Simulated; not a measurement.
**Single-point calculation of GaAs**

- system: GaAs (F-43m, 54 atoms in the cell)
- method: DFT PBE, scalar-relativistic, plane waves, PAW, no spin polarisation

The structure derives from an entry of the Crystallography Open Database.

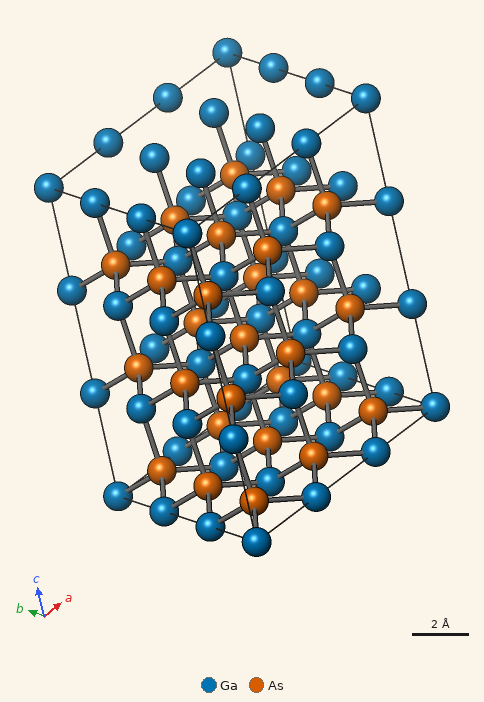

*The structure (ball-and-stick view of the cell of the calculation, seen slightly off an axis).*

Near neighbours in the crystal (not all of them lie inside the picture): Ga has 4 As at 2.45 Å; As has 4 Ga at 2.45 Å.

## The input
```yaml
crystal:
  lattice:
    - [0.0, 8.48055, 8.48055]
    - [8.48055, 0.0, 8.48055]
    - [8.48055, 8.48055, 0.0]
  atoms:
    - { symbol: Ga, position: [0.0, 0.0, 0.0] }
    - { symbol: Ga, position: [0.0, 0.0, 0.333333] }
    - { symbol: Ga, position: [0.0, 0.0, 0.666667] }
    - { symbol: Ga, position: [0.0, 0.333333, 0.0] }
    - { symbol: Ga, position: [0.0, 0.333333, 0.333333] }
    - { symbol: Ga, position: [0.0, 0.333333, 0.666667] }
    - { symbol: Ga, position: [0.0, 0.666667, 0.0] }
    - { symbol: Ga, position: [0.0, 0.666667, 0.333333] }
    - { symbol: Ga, position: [0.0, 0.666667, 0.666667] }
    - { symbol: Ga, position: [0.333333, 0.0, 0.0] }
    - { symbol: Ga, position: [0.333333, 0.0, 0.333333] }
    - { symbol: Ga, position: [0.333333, 0.0, 0.666667] }
    - { symbol: Ga, position: [0.333333, 0.333333, 0.0] }
    - { symbol: Ga, position: [0.333333, 0.333333, 0.333333] }
    - { symbol: Ga, position: [0.333333, 0.333333, 0.666667] }
    - { symbol: Ga, position: [0.333333, 0.666667, 0.0] }
    - { symbol: Ga, position: [0.333333, 0.666667, 0.333333] }
    - { symbol: Ga, position: [0.333333, 0.666667, 0.666667] }
    - { symbol: Ga, position: [0.666667, 0.0, 0.0] }
    - { symbol: Ga, position: [0.666667, 0.0, 0.333333] }
    - { symbol: Ga, position: [0.666667, 0.0, 0.666667] }
    - { symbol: Ga, position: [0.666667, 0.333333, 0.0] }
    - { symbol: Ga, position: [0.666667, 0.333333, 0.333333] }
    - { symbol: Ga, position: [0.666667, 0.333333, 0.666667] }
    - { symbol: Ga, position: [0.666667, 0.666667, 0.0] }
    - { symbol: Ga, position: [0.666667, 0.666667, 0.333333] }
    - { symbol: Ga, position: [0.666667, 0.666667, 0.666667] }
    - { symbol: As, position: [0.083333, 0.083333, 0.083333] }
    - { symbol: As, position: [0.083333, 0.083333, 0.416667] }
    - { symbol: As, position: [0.083333, 0.083333, 0.75] }
    - { symbol: As, position: [0.083333, 0.416667, 0.083333] }
    - { symbol: As, position: [0.083333, 0.416667, 0.416667] }
    - { symbol: As, position: [0.083333, 0.416667, 0.75] }
    - { symbol: As, position: [0.083333, 0.75, 0.083333] }
    - { symbol: As, position: [0.083333, 0.75, 0.416667] }
    - { symbol: As, position: [0.083333, 0.75, 0.75] }
    - { symbol: As, position: [0.416667, 0.083333, 0.083333] }
    - { symbol: As, position: [0.416667, 0.083333, 0.416667] }
    - { symbol: As, position: [0.416667, 0.083333, 0.75] }
    - { symbol: As, position: [0.416667, 0.416667, 0.083333] }
    - { symbol: As, position: [0.416667, 0.416667, 0.416667] }
    - { symbol: As, position: [0.416667, 0.416667, 0.75] }
    - { symbol: As, position: [0.416667, 0.75, 0.083333] }
    - { symbol: As, position: [0.416667, 0.75, 0.416667] }
    - { symbol: As, position: [0.416667, 0.75, 0.75] }
    - { symbol: As, position: [0.75, 0.083333, 0.083333] }
    - { symbol: As, position: [0.75, 0.083333, 0.416667] }
    - { symbol: As, position: [0.75, 0.083333, 0.75] }
    - { symbol: As, position: [0.75, 0.416667, 0.083333] }
    - { symbol: As, position: [0.75, 0.416667, 0.416667] }
    - { symbol: As, position: [0.75, 0.416667, 0.75] }
    - { symbol: As, position: [0.75, 0.75, 0.083333] }
    - { symbol: As, position: [0.75, 0.75, 0.416667] }
    - { symbol: As, position: [0.75, 0.75, 0.75] }
basis:
  ecutwfc: 420
  fft_grid_basis: typed
kpoints:
  mp_grid: { grid: [1, 1, 1] }
hamiltonian:
  xc: pbe
  pseudopotentials: { kind: paw }
scf:
  occupations: { method: gaussian, width: 0.05 }
output:
  forces: true
  stress: false
  eigenvalues: true
  bader: false
  write_density: true
  volumetric_format: npy
```

Command:
```bash
dft run input.yaml --threads 8 --pin off --max-ram 16384MiB --backend cpu --events-out ev --progress --plain --runs-dir out
```

## Output
```
Warning: the atoms were moved onto the symmetric positions of the space group found under crystal.symmetry.tolerance 1.0e-5 (fractional; no operation is sought that the atoms, as they stand in a round, miss by more than twice it, and no atom is moved by as much as it), and the run uses the moved positions. Before a round's move an operation carried an atom to 1.96e-5 Å from where it should land, the largest such distance. Atom 13 (counting from 0) moved farthest, by 9.79e-6 Å; the longest move in fractions of the cell, of whichever atom, is 0.05 of the tolerance, in 1 round. To run the atoms as typed, lower crystal.symmetry.tolerance until the operations that they miss are no longer found, or set crystal.symmetry.detect: false (a key that needs symmetry detection or time reversal refuses this as the deck is read). The positions used, in the order of the run's atom list: position: [0.0, 0.0, 0.0]; position: [0.0, 0.0, 0.33333333333333337]; position: [0.0, 0.0, 0.6666666666666666]; position: [0.0, 0.33333333333333337, 0.0]; position: [0.0, 0.33333333333333337, 0.33333333333333337]; position: [0.0, 0.33333333333333337, 0.6666666666666666]; position: [0.0, 0.6666666666666666, 0.0]; position: [0.0, 0.6666666666666666, 0.33333333333333337]; position: [0.0, 0.6666666666666666, 0.6666666666666666]; position: [0.33333333333333337, 0.0, 0.0]; position: [0.33333333333333337, 0.0, 0.33333333333333337]; position: [0.33333333333333337, 0.0, 0.6666666666666666]; position: [0.33333333333333337, 0.33333333333333337, 0.0]; position: [0.33333333333333337, 0.33333333333333337, 0.33333333333333337]; position: [0.33333333333333337, 0.33333333333333337, 0.6666666666666666]; position: [0.33333333333333337, 0.6666666666666666, 0.0]; position: [0.33333333333333337, 0.6666666666666666, 0.33333333333333337]; position: [0.33333333333333337, 0.6666666666666666, 0.6666666666666666]; position: [0.6666666666666666, 0.0, 0.0]; position: [0.6666666666666666, 0.0, 0.33333333333333337]; position: [0.6666666666666666, 0.0, 0.6666666666666666]; position: [0.6666666666666666, 0.33333333333333337, 0.0]; position: [0.6666666666666666, 0.33333333333333337, 0.33333333333333337]; position: [0.6666666666666666, 0.33333333333333337, 0.6666666666666666]; position: [0.6666666666666666, 0.6666666666666666, 0.0]; position: [0.6666666666666666, 0.6666666666666666, 0.33333333333333337]; position: [0.6666666666666666, 0.6666666666666666, 0.6666666666666666]; position: [0.08333333333333334, 0.08333333333333334, 0.08333333333333334]; position: [0.08333333333333334, 0.08333333333333334, 0.4166666666666667]; position: [0.08333333333333334, 0.08333333333333334, 0.75]; position: [0.08333333333333334, 0.4166666666666667, 0.08333333333333334]; position: [0.08333333333333334, 0.4166666666666667, 0.4166666666666667]; position: [0.08333333333333334, 0.4166666666666667, 0.75]; position: [0.08333333333333334, 0.75, 0.08333333333333334]; position: [0.08333333333333334, 0.75, 0.4166666666666667]; position: [0.08333333333333334, 0.75, 0.75]; position: [0.4166666666666667, 0.08333333333333334, 0.08333333333333334]; position: [0.4166666666666667, 0.08333333333333334, 0.4166666666666667]; position: [0.4166666666666667, 0.08333333333333334, 0.75]; position: [0.4166666666666667, 0.4166666666666667, 0.08333333333333334]; position: [0.4166666666666667, 0.4166666666666667, 0.4166666666666667]; position: [0.4166666666666667, 0.4166666666666667, 0.75]; position: [0.4166666666666667, 0.75, 0.08333333333333334]; position: [0.4166666666666667, 0.75, 0.4166666666666667]; position: [0.4166666666666667, 0.75, 0.75]; position: [0.75, 0.08333333333333334, 0.08333333333333334]; position: [0.75, 0.08333333333333334, 0.4166666666666667]; position: [0.75, 0.08333333333333334, 0.75]; position: [0.75, 0.4166666666666667, 0.08333333333333334]; position: [0.75, 0.4166666666666667, 0.4166666666666667]; position: [0.75, 0.4166666666666667, 0.75]; position: [0.75, 0.75, 0.08333333333333334]; position: [0.75, 0.75, 0.4166666666666667]; position: [0.75, 0.75, 0.75];
Engine: dft, aarch64-unknown-linux-gnu
Pseudopotentials: kind: paw
Pseudopotential: Ga, paw, valence charge 13, recommended cutoff 420 eV (normal), Ga.paw
Pseudopotential: As, paw, valence charge 15, recommended cutoff 420 eV (normal), As.paw
Functional definition: PBE
  parameter kappa = 0.804
  parameter beta = 0.06672455060314922
  exchange = pbe_x(kappa = kappa, mu = beta*pi^2/3)
  correlation = pbe_c(beta = beta)
Crystal: 54 atoms, lattice volume = 1219.838 Å³
Basis set: ecut = 420 eV, 23829 PW (Γ), exchange–correlation on 162×162×162 points (8 copies of the dense FFT grid, shifted against one another)
Bands: 454, of which v1, the nominal top of the filled ones, is band 378 counted from 1 (377 counted from 0)
Symmetry: 648 space group operations
Space group: F-43m (ITA 216), of the structure as read, at distance tolerance 1.1e-4 Å
k-points: 1
Non-local potential: Ga, projectors of the file, l = 0: 2, l = 1: 2, l = 2: 3, l = 3: 1
Non-local potential: As, projectors of the file, l = 0: 2, l = 1: 2, l = 2: 3, l = 3: 1
PAW form: soft (Blöchl's): semilocal exchange-correlation on the pseudo side does not see the compensation charge
PAW one-centre angular grid: Ga, 590 points (default); XC on 64 Gauss nodes
PAW one-centre angular grid: As, 590 points (default); XC on 64 Gauss nodes
Initial density: superposition of atomic densities (neutral atoms: chi_scale 0, normalization atom), corrected by the library's trained network
Initial wavefunctions: pseudopotential atomic-orbital guess
Functional: x = pbe(κ = 0.804, μ = 0.2195149727645171), c = pbe(β = 0.06672455060314922)
SCF iter   1: F=—  HF=-233260.003263 eV  |F-HF|=—  |Δ(HF+E_count)|=         —  Δρ=5.14e-3  dr2=3.65e-1  ethr=1.77e-3  ⟨swp⟩=5.0  Hψ=1490  notcnv=0  defer=27
preconditioner: auto → Resta (q_TF=auto, 2.519 Å⁻¹)  ε∞=3.6  [insulator: Δε(μ)=0.507 eV  Ē_g=14.546 eV  σ=0.050 eV  W_gap=1.00  n_scr=330 (ndim 8)  ℏωp=23.4 eV  f_vac=0.086  D(μ)=0.00/eV (n_scr^D=0)  ε∞_Penn≈3.6]
SCF iter   2: F=—  HF=-233259.912706 eV  |F-HF|=—  |Δ(HF+E_count)|=   9.06e-2  Δρ=2.55e-3  dr2=9.67e-2  ethr=4.82e-5  ⟨swp⟩=2.0  Hψ=869  notcnv=0  defer=49
SCF iter   3: F=—  HF=-233259.911014 eV  |F-HF|=—  |Δ(HF+E_count)|=   1.69e-3  Δρ=8.27e-4  dr2=1.05e-2  ethr=1.28e-5  ⟨swp⟩=2.0  Hψ=765  notcnv=0  defer=33
automatic band count: iteration 3 solves 438 bands in place of 454: the levels show a gap, and the empty bands left out lie too high to hold charge; the band table lists the bands solved (type scf.n_extra_bands for more)
SCF iter   4: F=—  HF=-233259.907524 eV  |F-HF|=—  |Δ(HF+E_count)|=   3.49e-3  Δρ=3.50e-4  dr2=2.19e-3  ethr=1.39e-6  ⟨swp⟩=2.0  Hψ=765  notcnv=0  defer=33
SCF iter   5: F=—  HF=-233259.910149 eV  |F-HF|=—  |Δ(HF+E_count)|=   2.63e-3  Δρ=1.14e-4  dr2=2.25e-4  ethr=2.89e-7  ⟨swp⟩=2.0  Hψ=765  notcnv=0  defer=33
SCF iter   6: F=—  HF=-233259.910133 eV  |F-HF|=—  |Δ(HF+E_count)|=   1.65e-5  Δρ=8.74e-5  dr2=4.59e-5  ethr=2.98e-8  ⟨swp⟩=2.0  Hψ=765  notcnv=0  defer=33
SCF iter   7: F=—  HF=-233259.910693 eV  |F-HF|=—  |Δ(HF+E_count)|=   5.60e-4  Δρ=1.82e-5  dr2=2.62e-6  ethr=6.07e-9  ⟨swp⟩=2.0  Hψ=765  notcnv=0  defer=33
SCF iter   8: F=—  HF=-233259.910695 eV  |F-HF|=—  |Δ(HF+E_count)|=   2.49e-6  Δρ=7.16e-6  dr2=3.28e-7  ethr=3.47e-10  ⟨swp⟩=2.0  Hψ=765  notcnv=0  defer=33
SCF iter   9: F=-233259.910695 eV  HF=-233259.910695 eV  |F-HF|=5.24e-8  |Δ(HF+E_count)|=   3.62e-7  Δρ=2.11e-6  dr2=2.84e-8  ethr=1.32e-11  ⟨swp⟩=10.0  Hψ=1859  notcnv=0
SCF 1 converged in 9 iterations: F = -233259.910695 eV  dr2 = 2.84e-8
  greatest PAW one-centre occupation: 0.999 electrons in one spin orbital (limit 2), on the As atom at site 53 (counted from 0), in its partial waves of l = 2
SCF converged after 9 iterations
Free energy (F): -233259.910695 eV
Harris-Foulkes:  -233259.910695 eV  (|F-HF|=5.24e-8)
Internal energy: -233259.910695 eV  (E = F + TS)
E sigma→0 (E₀):  -233259.910695 eV
Fermi energy:    8.551590 eV
--- Per-component energies (eV) ---
  E_band       = -8319.012064
  E_kinetic    = 5960.955441
  E_local      = -105849.411116  (includes V_loc(G=0)·N_el)
  E_nonlocal   = -6605.259216
  E_hartree    = 53406.185874
  E_xc         = -4003.034304
  E_vxc        = -3707.815382  (∫ρ·V_xc dr)
  E_paw        = -103303.693408  (= ΣΔE_a)
  E_vpaw       = -4929.789153  (= ΣTr[D̂ρ^β])
  E_aug_tail   = -0.003732  (compensation charges beyond the density's cutoff)
  E_ewald      = -72865.650234
  E_smearing   = -0.000000  (= −TS)
  E_closure    = 0.000000  (closes the sum)
  Σ components = -233259.910695   (vs F -233259.910695, Δ=0.00e0)
--- Forces (eV/Å), atoms counted from 1 ---
  atom   1  Ga    -0.00000000     0.00000000     0.00000000
  atom   2  Ga    -0.00000000     0.00000000    -0.00000000
  atom   3  Ga    -0.00000000     0.00000000     0.00000000
  atom   4  Ga    -0.00000000     0.00000000     0.00000000
  atom   5  Ga    -0.00000000     0.00000000     0.00000000
  atom   6  Ga    -0.00000000     0.00000000     0.00000000
  atom   7  Ga    -0.00000000     0.00000000    -0.00000000
  atom   8  Ga    -0.00000000     0.00000000    -0.00000000
  atom   9  Ga    -0.00000000     0.00000000     0.00000000
  atom  10  Ga    -0.00000000     0.00000000    -0.00000000
  atom  11  Ga    -0.00000000     0.00000000     0.00000000
  atom  12  Ga    -0.00000000     0.00000000     0.00000000
  atom  13  Ga    -0.00000000     0.00000000     0.00000000
  atom  14  Ga    -0.00000000     0.00000000     0.00000000
  atom  15  Ga    -0.00000000     0.00000000     0.00000000
  atom  16  Ga    -0.00000000     0.00000000     0.00000000
  atom  17  Ga    -0.00000000     0.00000000     0.00000000
  atom  18  Ga    -0.00000000     0.00000000     0.00000000
  atom  19  Ga     0.00000000     0.00000000    -0.00000000
  atom  20  Ga    -0.00000000     0.00000000    -0.00000000
  atom  21  Ga    -0.00000000     0.00000000     0.00000000
  atom  22  Ga    -0.00000000     0.00000000     0.00000000
  atom  23  Ga     0.00000000     0.00000000     0.00000000
  atom  24  Ga    -0.00000000     0.00000000    -0.00000000
  atom  25  Ga     0.00000000     0.00000000     0.00000000
  atom  26  Ga     0.00000000     0.00000000    -0.00000000
  atom  27  Ga    -0.00000000     0.00000000    -0.00000000
  atom  28  As    -0.00000000     0.00000000    -0.00000000
  atom  29  As    -0.00000000     0.00000000    -0.00000000
  atom  30  As    -0.00000000     0.00000000    -0.00000000
  atom  31  As    -0.00000000     0.00000000    -0.00000000
  atom  32  As    -0.00000000    -0.00000000    -0.00000000
  atom  33  As     0.00000000     0.00000000    -0.00000000
  atom  34  As    -0.00000000     0.00000000    -0.00000000
  atom  35  As    -0.00000000     0.00000000    -0.00000000
  atom  36  As    -0.00000000     0.00000000    -0.00000000
  atom  37  As    -0.00000000     0.00000000    -0.00000000
  atom  38  As    -0.00000000     0.00000000    -0.00000000
  atom  39  As    -0.00000000     0.00000000    -0.00000000
  atom  40  As    -0.00000000     0.00000000    -0.00000000
  atom  41  As    -0.00000000     0.00000000    -0.00000000
  atom  42  As    -0.00000000     0.00000000    -0.00000000
  atom  43  As     0.00000000     0.00000000    -0.00000000
  atom  44  As     0.00000000     0.00000000    -0.00000000
  atom  45  As    -0.00000000     0.00000000    -0.00000000
  atom  46  As    -0.00000000     0.00000000    -0.00000000
  atom  47  As    -0.00000000     0.00000000    -0.00000000
  atom  48  As    -0.00000000     0.00000000    -0.00000000
  atom  49  As    -0.00000000     0.00000000    -0.00000000
  atom  50  As    -0.00000000     0.00000000    -0.00000000
  atom  51  As    -0.00000000     0.00000000    -0.00000000
  atom  52  As    -0.00000000     0.00000000    -0.00000000
  atom  53  As    -0.00000000    -0.00000000    -0.00000000
  atom  54  As    -0.00000000    -0.00000000    -0.00000000
  max |Σ_I F_I| component: 9.06e-24 eV/Å
--- Band table (eV) ---
  k-point 0: bands = ["-26.6871", "-26.6871", "-26.6871", "-26.6871", "-26.6871", "-26.6871", "-26.6865", "-26.6865", "-26.6865", "-26.6863", ... 228 levels left out ..., "-6.5365", "-6.5365", "-6.5365", "-6.5365", "-6.5365", "-6.5365", "-6.5365", "-6.5365", "-6.5365", "-6.5365", "-6.5365", "-6.5365", "-6.5365", "-6.5365", "-6.5351", "-6.5351", "-6.5351", "-6.5351", "-6.5351", "-6.5351", "-6.5351", "-6.5351", "-6.5351", "-6.5351", "-6.5351", "-6.5351", "-6.5290", "-6.5290", "-6.5290",
      "-6.5290", "-6.5290", "-6.5290", "-4.4302", "-3.2773", "-3.2773", "-3.2773", "-3.2773", "-3.2773", "-3.2773", "-3.2773", "-3.2773", "-2.8624", "-2.8624", "-2.8624", "-2.8624", "-2.8624", "-2.8624", "-2.0946", "-2.0946", "-2.0946", "-2.0946", "-2.0946", "-2.0946", "-2.0946", "-2.0946", "-2.0946", "-2.0946", "-2.0946", "-2.0946", "1.7919", "1.7919", "1.7919", "1.7919", "1.7919", "1.7919", "1.7919", "1.7919", "1.7919", "1.7919",
      "1.7919", "1.7919", "2.8889", "2.8889", "2.8889", "2.8889", "2.8889", "2.8889", "2.8889", "2.8889", "2.9108", "2.9108", "2.9108", "2.9108", "2.9108", "2.9108", "4.3037", "4.3037", "4.3037", "4.3037", "4.3037", "4.3037", "4.3037", "4.3037", "4.3037", "4.3037", "4.3037", "4.3037", "6.0512", "6.0512", "6.0512", "6.0512", "6.0512", "6.0512", "6.0512", "6.0512", "6.0512", "6.0512", "6.0512", "6.0512",
      "6.3237", "6.3237", "6.3237", "6.3237", "6.3237", "6.3237", "6.3237", "6.3237", "6.3237", "6.3237", "6.3237", "6.3237", "7.3630", "7.3630", "7.3630", "7.3630", "7.3630", "7.3630", "7.3630", "7.3630", "7.3630", "7.3630", "7.3630", "7.3630", "7.3630", "7.3630", "7.3630", "7.3630", "8.3038", "8.3038", "8.3038", "8.7939", "9.4765", "9.4765", "9.4765", "9.4765", "9.4765", "9.4765", "9.4765", "9.4765",
      "9.8268", "9.8268", "9.8268", "9.8268", "9.8268", "9.8268", "10.4944", "10.4944", "10.4944", "10.4944", "10.4944", "10.4944", "10.4944", "10.4944", "10.4944", "10.4944", "10.4944", "10.4944", "10.9052", "10.9052", "10.9052", "10.9052", "10.9052", "10.9052", "11.9582", "11.9582", "11.9582", "12.9333", "12.9333", "12.9333", "12.9333", "12.9333", "12.9333", "12.9333", "12.9333", "12.9333", "12.9333", "12.9333", "12.9333", "12.9333",
      "12.9333", "12.9333", "12.9333", "14.1546", "14.1546", "14.1546", "14.1546", "14.1546", "14.1546", "14.1546", "14.1546"]
```

## Summary

| quantity | value |
| --- | --- |
| outcome | converged |
| space group (tolerance 0.01 Å) | F-43m (216) |
| electrons treated | 756 |
| free energy | −233259.9107 eV |
| Fermi energy | 8.552 eV |
| gap on the k-point mesh | 0.49 eV |
| largest force (length of the vector) | under 0.001 eV/Å |
| hardware | 8 threads of Arm Neoverse N1, 98 GiB of memory available, shared host |
| wall time | 16 s (CPU time 1.8 min) |
| peak memory | 1.9 GiB |

## Remarks

The program warns: the structure was made exactly symmetric. The k-point mesh is coarse for a cell of this size, so the results may not be converged.
